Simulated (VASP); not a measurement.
# Neighbours in MnPt₃, shell by shell

MnPt₃ (space group Pm3̄m, No. 221); a = 3.872 Å. This is the relaxed structure, by PBEsol in VASP.

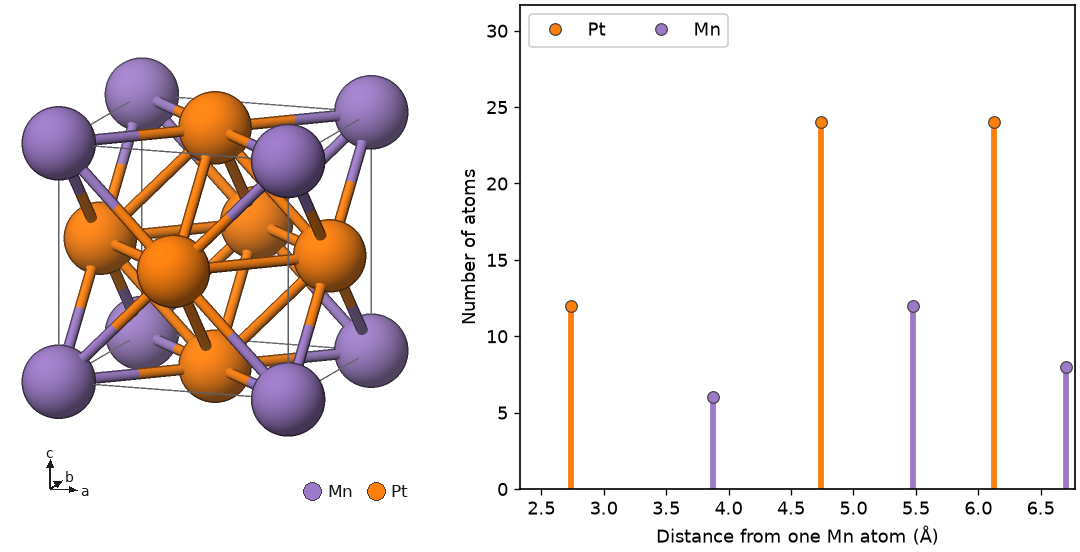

Counting outward from one Mn, the atoms come in shells: 12 Pt at 2.74 Å, 6 Mn at 3.87 Å, 24 Pt at 4.74 Å and 12 Mn at 5.48 Å. These are the distances at which a pair distribution function of the crystal peaks. The nearest other Mn atoms lie 3.87 Å away, 1.41 times as far as the first shell.

| distance (Å) | element | atoms |
| --- | --- | --- |
| 2.738 | Pt | 12 |
| 3.872 | Mn | 6 |
| 4.742 | Pt | 24 |
| 5.476 | Mn | 12 |
| 6.122 | Pt | 24 |
| 6.706 | Mn | 8 |

Cost of the run (VASP, cell relaxation, PBEsol, spin-polarised, MnPt3, 4 atoms, k-mesh 5×5×5, cutoff 520 eV): 37 s of wall time on 2 MPI ranks of Intel Xeon 6975P-C (Granite Rapids), shared host.
